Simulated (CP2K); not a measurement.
**C2H2Cl2 (cis-1,2-Dichloroethene) at PBE/6-311+G(d,p)**

Aim: the vertical ionisation energy of C2H2Cl2 (cis-1,2-Dichloroethene) at PBE/6-311+G**, from 2 runs. 

Program for the calculation: CP2K 2026.2.

1 further run of the same task is left out (set aside as unsound or not needed).

**Experimental background.**

From NIST CCCBDB, for the gas: dipole moment 1.9 D.

The runs below are set against these values where they give the same quantity.

### 1 The system as given

The species is C2H2Cl2 (6 atoms), meant as a singlet with charge 0. SMILES: `Cl/C=C\Cl`. The coordinates come from a PBE0-D4/def2-TZVP relaxation.

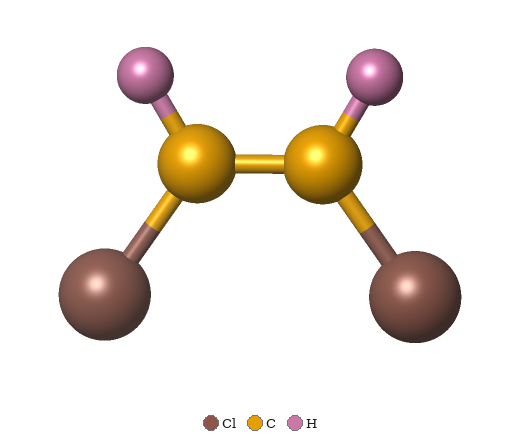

Viewed from a chosen angle; chlorine brown, carbon amber, hydrogen pink.

### 2 A single-point energy at PBE/6-311+G(d,p)

Contents of molecule.xyz:

```xyz
6

Cl     0.715370    -1.874620    -0.448160
C      0.641760    -0.223420    -0.028920
C     -0.475600     0.475660     0.100770
Cl    -2.046720    -0.146510    -0.127570
H      1.602850     0.246110     0.133560
H     -0.437660     1.522780     0.370320
```

Contents of mol.inp:

```
&GLOBAL
 PROJECT mol
 RUN_TYPE ENERGY
 PRINT_LEVEL MEDIUM
&END GLOBAL
&FORCE_EVAL
 METHOD QS
 &DFT
  BASIS_SET_FILE_NAME ./6_311pgss.basis
  POTENTIAL_FILE_NAME POTENTIAL
  &QS
   METHOD GAPW
   EPS_DEFAULT 1.0E-10
  &END QS
  &MGRID
   CUTOFF 280
   REL_CUTOFF 50
   NGRIDS 4
  &END MGRID
  &POISSON
   PERIODIC NONE
   POISSON_SOLVER MULTIPOLE
  &END POISSON
  &SCF
   SCF_GUESS ATOMIC
   EPS_SCF 1.0E-06
   MAX_SCF 30
   &OT
    MINIMIZER DIIS
    PRECONDITIONER FULL_ALL
   &END OT
   &OUTER_SCF
    EPS_SCF 1.0E-06
    MAX_SCF 5
   &END OUTER_SCF
  &END SCF
  &XC
   &XC_FUNCTIONAL
    &GGA_X_PBE
    &END GGA_X_PBE
    &GGA_C_PBE
    &END GGA_C_PBE
   &END XC_FUNCTIONAL
  &END XC
  &PRINT
   &MOMENTS
    PERIODIC F
    REFERENCE COM
    MAX_MOMENT 1
   &END MOMENTS
   &MO_CUBES
    NLUMO 3
    NHOMO -1
    WRITE_CUBE F
   &END MO_CUBES
   &LOWDIN ON
   &END LOWDIN
   &HIRSHFELD OFF
   &END HIRSHFELD
  &END PRINT
 &END DFT
 &SUBSYS
  &CELL
   ABC 12.2 12 9.4
   PERIODIC NONE
  &END CELL
  &TOPOLOGY
   COORD_FILE_NAME molecule.xyz
   COORD_FILE_FORMAT XYZ
   &CENTER_COORDINATES
   &END CENTER_COORDINATES
  &END TOPOLOGY
  &KIND Cl
   BASIS_SET 6-311pGss
   POTENTIAL ALL
   LEBEDEV_GRID 194
   RADIAL_GRID 100
  &END KIND
  &KIND C
   BASIS_SET 6-311pGss
   POTENTIAL ALL
   LEBEDEV_GRID 194
   RADIAL_GRID 100
  &END KIND
  &KIND H
   BASIS_SET 6-311pGss
   POTENTIAL ALL
   LEBEDEV_GRID 194
   RADIAL_GRID 100
  &END KIND
 &END SUBSYS
&END FORCE_EVAL
```

Command:

```bash
$ OMP_NUM_THREADS=1 cp2k.psmp -i mol.inp -o mol.out
```

Log:

```text
CP2K| version string:                                       CP2K version 2026.2
[...]
 GLOBAL| Method name                                                        CP2K
[...]
 GLOBAL| Run type                                                         ENERGY
[...]
 DFT| Spin restricted Kohn-Sham (RKS) calculation                            RKS
 DFT| Multiplicity                                                             1
[...]
 DFT| Charge                                                                   0
[...]
 FUNCTIONAL| GGA_X_PBE:
[...]
 FUNCTIONAL| GGA_C_PBE:
[...]
 QS| Method:                                                                GAPW
[...]
 QS| Density cutoff [a.u.]:                                                140.0
[...]
 QS| Relative density cutoff [a.u.]:                                        25.0
[...]
                             - Atoms:                                          6
[...]
                             - Spherical basis functions:                    116
[...]
 Number of electrons:                                                         48
[...]
     1 OT DIIS     0.15E+00    1.1     0.38022513      -944.9687954087 -9.45E+02
[...]
    13 OT DIIS     0.15E+00    1.1     0.00000045      -997.3527174018 -3.29E-10
  *** SCF run converged in    13 steps ***
[...]
  Overlap energy of the core charge distribution:               0.00000792256334
  Self energy of the core charge distribution:               -458.73129394925974
  Core Hamiltonian energy:                                   -544.72089780474664
  Hartree energy:                                             121.29417393851182
  Exchange-correlation energy:                                -12.49818705392515
[...]
                     Mulliken Population Analysis
 #  Atom  Element  Kind  Atomic population                           Net charge
       1     Cl       1         16.760489                              0.239511
       2     C        2          6.457980                             -0.457980
       3     C        2          6.458047                             -0.458047
       4     Cl       1         16.760324                              0.239676
       5     H        3          0.781633                              0.218367
       6     H        3          0.781527                              0.218473
 # Total charge                             48.000000                 -0.000000
[...]
  Dipole moment [Debye]
    X=  0.9452631E+00 Y=  0.1437900E+01 Z=  0.4143046E+00  Total=      1.7699508
[...]
 WARNING : did not converge in ot_eigensolver
 number of iterations          299  exceeded maximum
 current gradient / target gradient   3.9770763586701435E-003  /    1.0000000000000001E-005
[...]
 HOMO - LUMO gap [eV] :    4.883855
 ENERGY| Total FORCE_EVAL ( QS ) energy [hartree]           -997.352717401799282
[...]
```

It took 52 s on 1 thread of Arm Neoverse V2, shared host; peak memory 0.7 GiB.

### 3 The doublet cation

Contents of calc.inp:

```
&GLOBAL
    PROJECT_NAME calc
    RUN_TYPE ENERGY
    PRINT_LEVEL MEDIUM
&END
&FORCE_EVAL
    METHOD QUICKSTEP
    &DFT
        BASIS_SET_FILE_NAME ./6_311pgss.basis
        POTENTIAL_FILE_NAME POTENTIAL
        CHARGE 1
        MULTIPLICITY 2
        UKS T
        &QS
            METHOD GAPW
            EPS_DEFAULT 1.0E-10
        &END
        &MGRID
            CUTOFF 280
            REL_CUTOFF 50
            NGRIDS 4
        &END
        &POISSON
            PERIODIC NONE
            POISSON_SOLVER MULTIPOLE
        &END
        &SCF
            SCF_GUESS ATOMIC
            EPS_SCF 1.0E-07
            MAX_SCF 80
            ADDED_MOS 5
            &DIAGONALIZATION
                ALGORITHM STANDARD
            &END
            &MIXING
                METHOD BROYDEN_MIXING
                ALPHA 0.4
                NBUFFER 8
            &END
        &END
        &XC
            &XC_FUNCTIONAL
                &GGA_X_PBE
                &END
                &GGA_C_PBE
                &END
            &END
        &END
        &PRINT
            &MOMENTS
                PERIODIC F
                REFERENCE COM
                MAX_MOMENT 1
            &END
            &MO ON
                ENERGIES T
                OCCUPATION_NUMBERS T
                NDIGITS 6
                &EACH
                    QS_SCF 0
                &END
                ADD_LAST NUMERIC
            &END
            &LOWDIN ON
            &END
            &HIRSHFELD OFF
            &END
        &END
    &END
    &SUBSYS
        &CELL
            ABC [angstrom] 12.2 12 9.4
            PERIODIC NONE
        &END
        &COORD
            UNIT bohr
            Cl     1.3518534    -3.5425184    -0.8468997
            C      1.2127506    -0.4222026    -0.0546509
            C     -0.8987537     0.8988671     0.1904277
            Cl    -3.8677403    -0.2768638    -0.2410724
            H      3.0289475     0.4650805     0.2523918
            H     -0.8270575     2.8776371     0.6998034
        &END
        &TOPOLOGY
            &CENTER_COORDINATES
            &END
        &END
        &KIND Cl
            BASIS_SET 6-311pGss
            POTENTIAL ALL
            LEBEDEV_GRID 194
            RADIAL_GRID 100
        &END
        &KIND C
            BASIS_SET 6-311pGss
            POTENTIAL ALL
            LEBEDEV_GRID 194
            RADIAL_GRID 100
        &END
        &KIND H
            BASIS_SET 6-311pGss
            POTENTIAL ALL
            LEBEDEV_GRID 194
            RADIAL_GRID 100
        &END
    &END
&END
```

Command:

```bash
$ OMP_NUM_THREADS=1 cp2k.psmp -i calc.inp > calc.out 2>&1
```

Log:

```text
CP2K| version string:                                       CP2K version 2026.2
[...]
 GLOBAL| Method name                                                        CP2K
[...]
 GLOBAL| Run type                                                         ENERGY
[...]
 DFT| Spin unrestricted (spin-polarized) Kohn-Sham calculation               UKS
 DFT| Multiplicity                                                             2
[...]
 DFT| Charge                                                                   1
[...]
 FUNCTIONAL| GGA_X_PBE:
[...]
 FUNCTIONAL| GGA_C_PBE:
[...]
 QS| Method:                                                                GAPW
[...]
 QS| Density cutoff [a.u.]:                                                140.0
[...]
 QS| Relative density cutoff [a.u.]:                                        25.0
[...]
                             - Atoms:                                          6
[...]
                             - Spherical basis functions:                    116
[...]
 Number of electrons:                                                         24
[...]
     1 NoMix/Diag. 0.40E+00    2.2     0.16780651      -985.6391907246 -9.86E+02
[...]
    34 Broy./Diag. 0.40E+00    2.6     0.00000008      -997.0067036778  4.63E-08
  *** SCF run converged in    34 steps ***
[...]
  Overlap energy of the core charge distribution:               0.00000792256972
  Self energy of the core charge distribution:               -458.73129394925974
  Core Hamiltonian energy:                                   -545.05642567101279
  Hartree energy:                                             121.72602152599050
  Exchange-correlation energy:                                -12.17974973213159
[...]
  Ideal and single determinant S**2 :                    0.750000       0.750899
[...]
                     Mulliken Population Analysis
 #  Atom  Element  Kind  Atomic population (alpha,beta) Net charge  Spin moment
       1     Cl       1         8.350228     8.083582     0.566190     0.266646
       2     C        2         3.308055     3.059933    -0.367988     0.248122
       3     C        2         3.309177     3.061494    -0.370671     0.247683
       4     Cl       1         8.350171     8.083141     0.566688     0.267030
       5     H        3         0.341218     0.355968     0.302814    -0.014751
       6     H        3         0.341152     0.355882     0.302967    -0.014730
 # Total charge and spin       24.000000    23.000000     1.000000     1.000000
[...]
  Dipole moment [Debye]
    X=  0.1517351E+01 Y=  0.2310862E+01 Z=  0.6614960E+00  Total=      2.8425363
 ENERGY| Total FORCE_EVAL ( QS ) energy [hartree]           -997.006703677836072
[...]
```

Wall time 86 s (1 thread of Arm Neoverse V2, shared host); peak memory 1.8 GiB.

### 4 Outcome

At PBE/6-311+G**:

| quantity | value |
| --- | --- |
| singlet C2H2Cl2: total energy | -997.35272 Eh |
| singlet C2H2Cl2: dipole moment | 1.77 D |
| singlet C2H2Cl2: HOMO energy | -6.25 eV |
| singlet C2H2Cl2: LUMO energy | -1.37 eV |
| singlet C2H2Cl2: HOMO–LUMO gap | 4.88 eV |
| doublet cation: total energy | -997.00670 Eh |
| doublet cation: HOMO energy (highest over α and β) | -13.34 eV |
| doublet cation: LUMO energy (lowest over α and β) | -12.60 eV |
| doublet cation: ⟨S²⟩ | 0.751 |
| vertical ionisation energy (to the doublet cation) | 9.416 eV |

**Reading.** The vertical ionisation energy comes to 9.42 eV (908 kJ/mol). The negative HOMO energy of the first species, 6.25 eV, lies 3.17 eV below that difference. At PBE/6-311+G**: Experiment gives 1.90 D for the dipole moment (NIST CCCBDB), so the computed value is 0.13 D (7 %) too low.
